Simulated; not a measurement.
# Ti: single-point calculation

- system: Ti (4 atoms in the cell)
- method: DFT PBE, scalar-relativistic, plane waves, PAW, no spin polarisation

The structure derives from a Materials Project entry. It belongs to a series of runs on one base structure; here: band edges of the strained film's bulk. Figures and captions count atoms from 1; the log counts them from 0 in places.

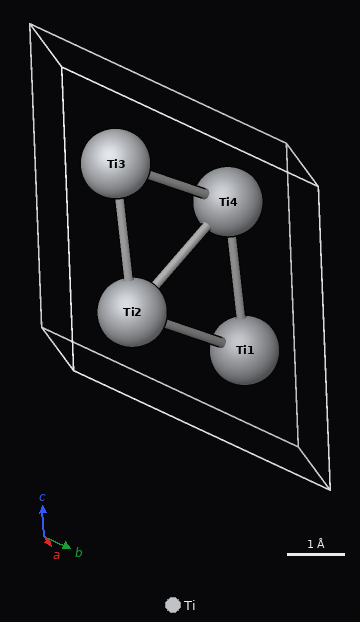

The structure (ball-and-stick view of the reduced cell, seen slightly off an axis; atoms are numbered from 1 in the order of the input). An atom can appear more than once, as a periodic image. Near neighbours in the periodic cell (some may lie outside the picture): Ti has 12 Ti at 2.83 to 3.08 Å.

### Input file
```yaml
crystal:
  lattice:
    - [6.1603214755, 1.2121e-06, -0.0009067739]
    - [1.3997e-06, 7.1133011795, 0.0190175573]
    - [-1.5403218345, -1.9347363151, 1.6506358377]
  atoms:
    - { symbol: Ti, position: [0.4625856203, 0.2504953839, 0.8505588585] }
    - { symbol: Ti, position: [0.9625856203, 0.2504953839, 0.8505588585] }
    - { symbol: Ti, position: [0.5374143797, 0.7495046161, 0.1494411415] }
    - { symbol: Ti, position: [0.0374143797, 0.7495046161, 0.1494411415] }
basis:
  ecutwfc: 420
kpoints:
  mp_grid: { grid: [6, 5, 21] }
hamiltonian:
  xc: pbe
scf:
  occupations: { method: gaussian, width: 0.1 }
output:
  forces: true
  stress: true
  eigenvalues: true
```

Launched with:
```bash
dft run input.yaml --threads 8 --pin off --max-ram 28672MiB --backend cpu --events-out ev --progress --plain --runs-dir out
```

### Log
```
Engine: dft, x86_64-unknown-linux-gnu
Pseudopotentials: kind: paw
Pseudopotential: Ti, paw, valence charge 12, recommended cutoff 420 eV (normal), Ti.paw
Functional definition: PBE
  parameter kappa = 0.804
  parameter beta = 0.06672455060314922
  exchange = pbe_x(kappa = kappa, mu = beta*pi^2/3)
  correlation = pbe_c(beta = beta)
Crystal: 4 atoms, lattice volume = 72.548 Å³
Basis set: ecut = 420 eV, 1403 PW (Γ), exchange–correlation on 90×96×40 points (8 copies of the dense FFT grid, shifted against one another)
Bands: 29, of which v1, the nominal top of the filled ones, is band 24 counted from 1 (23 counted from 0)
Symmetry: 4 space group operations
Space group: P-1 (ITA 2), of the structure as read, at distance tolerance 4.2e-5 Å
k-points: 316 of 630
Non-local potential: Ti, projectors of the file, l = 0: 3, l = 1: 2, l = 2: 3, l = 3: 1
PAW form: soft (Blöchl's): semilocal exchange-correlation on the pseudo side does not see the compensation charge
PAW one-centre angular grid: Ti, 590 points (default); XC on 64 Gauss nodes
Initial density: superposition of atomic densities (neutral atoms: chi_scale 0, normalization atom), corrected by the library's trained network
Initial wavefunctions: pseudopotential atomic-orbital guess
Functional: x = pbe(κ = 0.804, μ = 0.2195149727645171), c = pbe(β = 0.06672455060314922)
SCF iter   1: F=—  HF=-9998.562333 eV  |F-HF|=—  |Δ(HF+E_count)|=         —  Δρ=5.10e-3  dr2=9.88e-3  ethr=1.77e-3  ⟨swp⟩=4.3  Hψ=35307  notcnv=0
preconditioner: auto → Kerker (q_TF=auto, 2.547 Å⁻¹)  [metal: Δε(μ)=0.001 eV  Ē_g=2.293 eV  σ=0.100 eV  W_gap=0.01  n_scr=20 (ndim 8)  ℏωp=17.4 eV  f_vac=0.000  D(μ)=4.95/eV (n_scr^D=46)]
SCF iter   2: F=—  HF=-9998.560084 eV  |F-HF|=—  |Δ(HF+E_count)|=   2.25e-3  Δρ=2.45e-3  dr2=2.55e-3  ethr=2.06e-5  ⟨swp⟩=1.5  Hψ=12350  notcnv=0
SCF iter   3: F=—  HF=-9998.560194 eV  |F-HF|=—  |Δ(HF+E_count)|=   1.10e-4  Δρ=4.97e-4  dr2=1.14e-4  ethr=5.31e-6  ⟨swp⟩=2.2  Hψ=12453  notcnv=0
SCF iter   4: F=—  HF=-9998.560223 eV  |F-HF|=—  |Δ(HF+E_count)|=   2.94e-5  Δρ=8.53e-5  dr2=4.85e-6  ethr=2.37e-7  ⟨swp⟩=2.5  Hψ=14049  notcnv=0
SCF iter   5: F=—  HF=-9998.560219 eV  |F-HF|=—  |Δ(HF+E_count)|=   4.38e-6  Δρ=2.70e-5  dr2=3.26e-7  ethr=1.01e-8  ⟨swp⟩=3.0  Hψ=17640  notcnv=0
SCF iter   6: F=-9998.560219 eV  HF=-9998.560219 eV  |F-HF|=2.62e-9  |Δ(HF+E_count)|=   2.74e-8  Δρ=5.89e-6  dr2=1.37e-8  ethr=2.08e-10  ⟨swp⟩=6.0  Hψ=34243  notcnv=0
SCF 1 converged in 6 iterations: F = -9998.560219 eV  dr2 = 1.37e-8
  greatest PAW one-centre occupation: 0.999 electrons in one spin orbital (limit 2), on the Ti atom at site 3 (counted from 0), in its partial waves of l = 0
```

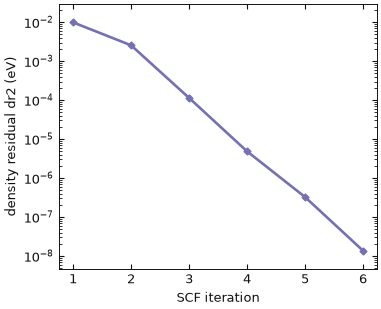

Convergence of the self-consistent field: density residual dr2 against the SCF iteration. The residual falls at every step.

```
SCF converged after 6 iterations
Free energy (F): -9998.560219 eV
Harris-Foulkes:  -9998.560219 eV  (|F-HF|=2.62e-9)
Internal energy: -9998.534588 eV  (E = F + TS)
E sigma→0 (E₀):  -9998.547403 eV
Entropy (-TS):   -0.025631 eV (-6.408 meV/atom)
Fermi energy:    12.684423 eV
--- Per-component energies (eV) ---
  E_band       = -664.078127
  E_kinetic    = 1085.203227
  E_local      = -3351.153299  (includes V_loc(G=0)·N_el)
  E_nonlocal   = 32.121658
  E_hartree    = 1369.028459
  E_xc         = -388.399562
  E_vxc        = -485.752942  (∫ρ·V_xc dr)
  E_paw        = -4189.737416  (= ΣΔE_a)
  E_vpaw       = -682.557369  (= ΣTr[D̂ρ^β])
  E_aug_tail   = 0.000486  (compensation charges beyond the density's cutoff)
  E_ewald      = -4555.598139
  E_smearing   = -0.025631  (= −TS)
  E_closure    = 0.000000  (closes the sum)
  Σ components = -9998.560219   (vs F -9998.560219, Δ=0.00e0)
--- Forces (eV/Å), atoms counted from 1 ---
  atom   1  Ti    -0.00021624     0.00201134     0.00294258
  atom   2  Ti    -0.00021624     0.00201134     0.00294258
  atom   3  Ti     0.00021624    -0.00201134    -0.00294258
  atom   4  Ti     0.00021624    -0.00201134    -0.00294258
  max |Σ_I F_I| component: 0.00e0 eV/Å
--- Stress (GPa, compression-positive) ---
       -6.717457       0.006076      -0.005086
        0.006076      -6.205436       0.041661
       -0.005086       0.041661       0.027461
  P = ⅓ Tr σ = -4.2985 GPa (-42.985 kbar)
--- Band table (eV; the first three rows and the last of 316) ---
  k-point 0: bands = ["-44.1821", "-44.0735", "-44.0590", "-44.0521", "-20.7578", "-20.6608", "-20.6476", "-20.2687", "-20.2231", "-20.2153", "-20.2046", "-20.1961", "-20.1638", "-20.1179", "-20.1033", "-20.0592", "6.6302", "10.1602", "10.2210", "10.2784", "11.9147", "12.1030", "13.1149", "13.6106", "13.6169", "13.6441", "13.7346", "13.7665", "13.9897"]
  k-point 1: bands = ["-44.1766", "-44.0753", "-44.0572", "-44.0550", "-20.7357", "-20.6636", "-20.6174", "-20.2872", "-20.2546", "-20.2249", "-20.2045", "-20.1730", "-20.1670", "-20.1261", "-20.1063", "-20.0810", "6.7798", "10.1587", "10.1889", "10.4415", "11.8514", "12.1031", "13.1187", "13.2795", "13.3112", "13.4164", "13.7613", "13.8577", "13.9212"]
  k-point 2: bands = ["-44.1610", "-44.0789", "-44.0628", "-44.0536", "-20.6747", "-20.6423", "-20.5610", "-20.3494", "-20.2662", "-20.2296", "-20.2291", "-20.2013", "-20.1698", "-20.1480", "-20.1182", "-20.1160", "7.2150", "10.1323", "10.2305", "10.7321", "11.7133", "12.0076", "12.7155", "12.8849", "13.1431", "13.1556", "13.4895", "13.7282", "13.8527"]
  k-point 315: bands = ["-44.1318", "-44.1077", "-44.0839", "-44.0413", "-20.6329", "-20.5446", "-20.4649", "-20.4100", "-20.3308", "-20.2468", "-20.2333", "-20.2012", "-20.1691", "-20.1647", "-20.1567", "-20.1023", "8.4428", "9.1282", "9.8261", "11.1414", "11.7284", "12.0957", "12.1346", "12.3359", "12.9960", "13.0779", "13.2056", "13.4665", "13.7633"]
```

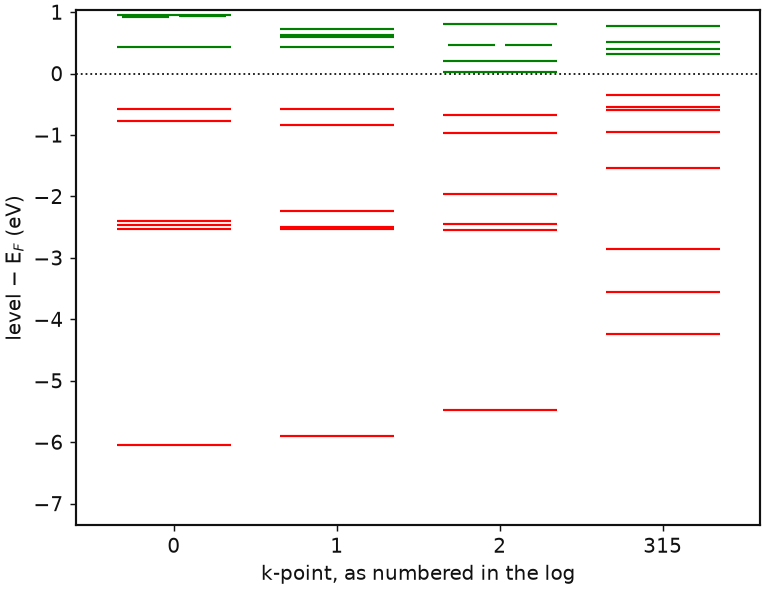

Kohn–Sham levels near the Fermi level (dotted) at the few k-points that the log prints; levels within 0.02 eV of each other stand side by side. The system is metallic on the full mesh.

### Results in brief

```csv
quantity,value
outcome,converged
space group (tolerance 0.01 Å),C2/m (12)
electrons treated,48
free energy,−9998.5602 eV
Fermi energy,12.684 eV
gap on the k-point mesh,none (metallic)
pressure,−4.30 GPa
largest force (length of the vector),0.004 eV/Å
hardware,"8 threads of Intel Xeon (Sapphire Rapids), 32 GiB of memory available, shared host"
wall time,3.1 s (CPU time 22 s)
peak memory,0.87 GiB
```
